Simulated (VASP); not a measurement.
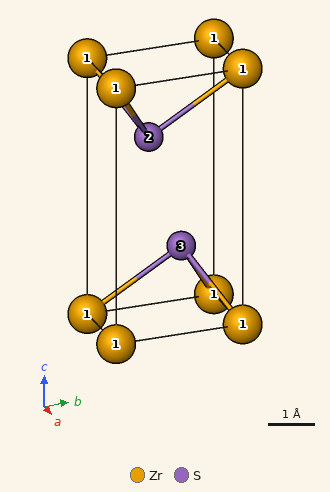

Fig. 1: The structure as given in the input (ball-and-stick view of the cell of the calculation, seen slightly off an axis; atoms are numbered from 1 in the order of the input). An atom can appear more than once, as a periodic image.

Dielectric calculation of ZrS2 (part 1 of 2)

- system: ZrS2 (P-3m1, 3 atoms in the cell)
- method: Kohn-Sham DFT of a periodic cell, PBE, VASP PAW PBE potentials, recommended, no spin polarisation (VASP 6.6.1)

The structure derives from a Materials Project entry.

OSZICAR
```
N       E                     dE             d eps       ncg     rms          rms(c)
DAV:   1     0.174083120238E+03    0.17408E+03   -0.12259E+04  5280   0.139E+03
DAV:   2    -0.137364742118E+02   -0.18782E+03   -0.18555E+03  6976   0.316E+02
DAV:   3    -0.232120034298E+02   -0.94755E+01   -0.94627E+01  9344   0.670E+01
DAV:   4    -0.234016606646E+02   -0.18966E+00   -0.18962E+00  7400   0.853E+00
DAV:   5    -0.234068068537E+02   -0.51462E-02   -0.51461E-02  8584   0.109E+00    0.164E+01
DAV:   6    -0.214194158193E+02    0.19874E+01   -0.85131E+00  6272   0.164E+01    0.845E+00
DAV:   7    -0.213615926345E+02    0.57823E-01   -0.64210E-01  8152   0.486E+00    0.384E+00
DAV:   8    -0.213667432942E+02   -0.51507E-02   -0.82032E-02  7584   0.198E+00    0.795E-01
DAV:   9    -0.213675034695E+02   -0.76018E-03   -0.10371E-02  7056   0.741E-01    0.444E-01
DAV:  10    -0.213678022169E+02   -0.29875E-03   -0.16876E-03  7944   0.317E-01    0.178E-01
[... 184 further cycles ...]
RMM:  18    -0.107134471865E+01    0.30259E-05   -0.35338E-06 11559   0.406E-04    0.495E-03
RMM:  19    -0.107133038986E+01    0.14329E-04   -0.10841E-05 12540   0.911E-04    0.296E-03
RMM:  20    -0.107131880577E+01    0.11584E-04   -0.72209E-06 12395   0.772E-04    0.144E-03
RMM:  21    -0.107131275861E+01    0.60472E-05   -0.77286E-06 11413   0.443E-04    0.579E-04
RMM:  22    -0.107131011227E+01    0.26463E-05    0.19190E-05 11410   0.284E-04    0.106E-04
RMM:  23    -0.107130950712E+01    0.60515E-06    0.73076E-06  8850   0.168E-04    0.140E-04
RMM:  24    -0.107131049311E+01   -0.98599E-06   -0.12201E-07  5926   0.137E-04    0.805E-05
RMM:  25    -0.107131081035E+01   -0.31724E-06    0.61593E-07  5388   0.136E-04    0.245E-05
RMM:  26    -0.107131091275E+01   -0.10240E-06    0.19724E-07  4537   0.134E-04    0.111E-05
RMM:  27    -0.107131097749E+01   -0.64742E-07    0.29851E-07  4635   0.134E-04    0.335E-06
```

Parts of OUTCAR
```
PREC = Accurate
   ENCUT = 520
   EDIFF = 1E-8
   ISMEAR = 0
   LREAL = F
   LASPH = T
   NELM = 80
   ISIF = 2
   GGA = PE
   LEPSILON = T

 ion  position               nearest neighbor table
   1  0.000  0.000  0.000-   2 2.56   3 2.56   2 2.56   3 2.56   2 2.56   3 2.56
   2  0.667  0.333  0.745-   1 2.56   1 2.56   1 2.56
   3  0.333  0.667  0.255-   1 2.56   1 2.56   1 2.56

  LATTYP: Found a hexagonal cell.
 ALAT       =     3.6341384424
 C/A-ratio  =     1.5750540635

  Lattice vectors:

 A1 = (   3.6341384424,   0.0000000000,   0.0000000000)
 A2 = (  -1.8170692213,   3.1472562120,   0.0000000000)
 A3 = (   0.0000000000,   0.0000000000,   5.7239645209)

Analysis of symmetry for initial positions (statically):
=====================================================================
 Subroutine PRICEL returns:
 Original cell was already a primitive cell.

 Routine SETGRP: Setting up the symmetry group for a
 hexagonal supercell.

 Subroutine GETGRP returns: Found 12 space group operations
 (whereof 12 operations were pure point group operations)
 out of a pool of 24 trial point group operations.

The static configuration has the point symmetry D_3d.

Analysis of symmetry for dynamics (positions and initial velocities):
=====================================================================
 Subroutine PRICEL returns:
 Original cell was already a primitive cell.

 Routine SETGRP: Setting up the symmetry group for a
 hexagonal supercell.

 Subroutine GETGRP returns: Found 12 space group operations
 (whereof 12 operations were pure point group operations)
 out of a pool of 24 trial point group operations.

The dynamic configuration has the point symmetry D_3d.

 Subroutine INISYM returns: Found 12 space group operations
 (whereof 12 operations are pure point group operations),
 and found     1 'primitive' translations

----------------------------------------------------------------------------------------

                                     Primitive cell

  volume of cell :      65.4682

  direct lattice vectors                    reciprocal lattice vectors
     3.634138442  0.000000000  0.000000000     0.275168383  0.158868540  0.000000000
    -1.817069221  3.147256212  0.000000000     0.000000000  0.317737080  0.000000000
     0.000000000  0.000000000  5.723964521     0.000000000  0.000000000  0.174704088

  length of vectors
     3.634138442  3.634138442  5.723964521     0.317737080  0.317737080  0.174704088

  position of ions in fractional coordinates (direct lattice)
     0.000000000  0.000000000  0.000000000
     0.666666670  0.333333330  0.744783369
     0.333333330  0.666666670  0.255216631

  ion indices of the primitive-cell ions
   primitive index   ion index
                 1           1
                 2           2
                 3           3

----------------------------------------------------------------------------------------

 KPOINTS: Automatic mesh

Automatic generation of k-mesh.
 Grid dimensions read from file:
 generate k-points for:   15   15    7

 Generating k-lattice:

  Cartesian coordinates                     Fractional coordinates (reciprocal lattice)
     0.018344559  0.010591236  0.000000000     0.066666667  0.000000000  0.000000000
     0.000000000  0.021182472  0.000000000     0.000000000  0.066666667  0.000000000
     0.000000000  0.000000000  0.024957727     0.000000000  0.000000000  0.142857143

  Length of vectors
     0.021182472  0.021182472  0.024957727

  Shift w.r.t. Gamma in fractional coordinates (k-lattice)
     0.000000000  0.000000000  0.000000000

 Subroutine IBZKPT returns following result:
 ===========================================

 Found    165 irreducible k-points:

 Following reciprocal coordinates:
            Coordinates               Weight
  0.000000  0.000000  0.000000      1.000000
  0.066667  0.000000  0.000000      6.000000
  0.133333  0.000000  0.000000      6.000000
  0.200000 -0.000000  0.000000      6.000000
  0.266667  0.000000  0.000000      6.000000
  0.333333  0.000000  0.000000      6.000000
  0.400000  0.000000  0.000000      6.000000
  0.466667  0.000000  0.000000      6.000000
  0.066667  0.066667  0.000000      6.000000
  0.133333  0.066667  0.000000     12.000000
  0.200000  0.066667  0.000000     12.000000
  0.266667  0.066667  0.000000     12.000000
  0.333333  0.066667  0.000000     12.000000
  0.400000  0.066667  0.000000     12.000000
  0.466667  0.066667  0.000000      6.000000
  0.133333  0.133333  0.000000      6.000000
  0.200000  0.133333  0.000000     12.000000
  0.266667  0.133333  0.000000     12.000000
  0.333333  0.133333  0.000000     12.000000
  0.400000  0.133333  0.000000     12.000000
  0.200000  0.200000  0.000000      6.000000
  0.266667  0.200000  0.000000     12.000000
  0.333333  0.200000  0.000000     12.000000
  0.400000  0.200000  0.000000      6.000000
 [... further k-points ...]
   k-points           NKPTS =    165   k-points in BZ     NKDIM =    165   number of bands    NBANDS=     16
   number of dos      NEDOS =    301   number of ions     NIONS =      3
   total plane-waves  NPLWV =  37632
   dimension x,y,z NGX =    28 NGY =   28 NGZ =   48
   dimension x,y,z NGXF=    56 NGYF=   56 NGZF=   96
   ions per type =               1   2
   NGX,Y,Z   is equivalent  to a cutoff of  12.81, 12.81, 13.94 a.u.
   NGXF,Y,Z  is equivalent  to a cutoff of  25.62, 25.62, 27.88 a.u.
 SYSTEM =  unknown system
   PREC   = accura    normal or accurate (medium, high low for compatibility)
   ISTART =      0    job   : 0-new  1-cont  2-samecut
   ICHARG =      2    charge: 1-file 2-atom 10-const
   ISPIN  =      1    spin polarized calculation?
   LNONCOLLINEAR =      F non collinear calculations
   LSORBIT =      F    spin-orbit coupling
   LASPH  =      T    aspherical Exc in radial PAW
   ENCUT  =  520.0 eV  38.22 Ry    6.18 a.u.   6.76  6.76 10.64*2*pi/ulx,y,z
   NELM   =     80;   NELMIN=  2; NELMDL= -5     # of ELM steps
   EDIFF  = 0.1E-07   stopping-criterion for ELM
   LREAL  =      F    real-space projection
   EDIFFG = 0.1E-06   stopping-criterion for IOM
   NSW    =      0    number of steps for IOM
   IBRION =     -1    ionic relax: 0-MD 1-quasi-New 2-CG
   NFREE  =      0    steps in history (QN), initial steepest desc. (CG)
   ISIF   =      2    stress and relaxation
   ISYM   =      2    0-nonsym 1-usesym 2-fastsym
   POTIM  = 0.5000    time-step for ionic-motion
   TEBEG  =    0.0;   TEEND  =   0.0 temperature during run
   PSTRESS=    0.0 pullay stress
   NELECT =      24.0000    total number of electrons
   NUPDOWN=      -1.0000    fix difference up-down
   EMIN   =  10.00;   EMAX   =-10.00  energy-range for DOS
   EFERMI =   0.00;   METHOD = LEGACY
   ISMEAR =     0;   SIGMA  =   0.03  broadening in eV -4-tet -1-fermi 0-gaus
   EFERMI_NEDOS =   21; number of points for ismear=-14 and -15
   IALGO  =     38    algorithm
   IMIX   =      4    mixing-type and parameters
     AMIX     =   0.40;   BMIX     =  1.00
     AMIX_MAG =   1.60;   BMIX_MAG =  1.00
  volume/ion in A,a.u.               =      21.82       147.27
  Fermi-wavevector in a.u.,A,eV,Ry     =   1.171660  2.214117 18.677915  1.372788
  Thomas-Fermi vector in A             =   2.308101
   LORBIT       =      0    0 simple, 1 ext, 2 COOP (PROOUT), +10 PAW based schemes
   GGA     = PE    functional components
   LHFCALC =     F    Hartree Fock is set to
   AEXX    =    0.0000 exact exchange contribution
   IVDW    =     0    specifies the selected vdW correction
   LEPSILON=     T    determine dielectric tensor
   LRPA    =     F    only Hartree local field effects (RPA)
 non-spin polarized calculation
 Gauss-broadening in eV      SIGMA  =   0.03
  energy-cutoff  :      520.00
  volume of cell :       65.47
 maximum number of plane-waves:      1785
   NGX = 13   NGY = 13   NGZ = 21

--------------------------------------- Ionic step        1  -------------------------------------------

 number of electron      24.0000003 magnetization

 E-fermi :   5.4689     XC(G=0):  -9.8196     alpha+bet :-11.9205

 val. band max:        5.2619058482   @ k =   0.0000   0.0000   0.0000
 cond. band min:       5.9435868134   @ k =   0.0000   0.4667   0.4286
 fundamental gap:      0.6816809652
 Fermi energy:         5.4688736596

 k-point     1 :       0.0000    0.0000    0.0000
  band No.  band energies     occupation
      1     -43.8403      2.00000
      2     -21.9174      2.00000
      3     -21.7517      2.00000
      4     -21.7517      2.00000
      5      -7.7456      2.00000
      6      -6.1218      2.00000
      7       0.4592      2.00000
      8       2.3003      2.00000
      9       2.3003      2.00000
     10       5.0293      2.00000
     11       5.0293      2.00000
     12       5.2619      2.00000
     13       6.6868      0.00000
     14       6.6868      0.00000
     15       7.3826      0.00000
     16       9.9087      0.00000

 k-point     2 :       0.0667    0.0000    0.0000
  band No.  band energies     occupation
      1     -43.8393      2.00000
      2     -21.9146      2.00000
      3     -21.7645      2.00000
      4     -21.7545      2.00000
      5      -7.6973      2.00000
      6      -6.1353      2.00000
      7       0.5252      2.00000
      8       2.2542      2.00000
      9       2.3293      2.00000
     10       4.6920      2.00000
     11       4.8804      2.00000
     12       5.2521      2.00000
     13       6.7454      0.00000
     14       6.8535      0.00000
     15       7.4291      0.00000
     16       9.7555      0.00000
```

The VASP run behind this (3 atoms in its input) took 14 min of wall time on 2 MPI ranks of Intel Xeon 6975P-C (Granite Rapids). Launch command: `mpirun -np 2 vasp_std > vasp.out`. The host was shared, so the time is rough.
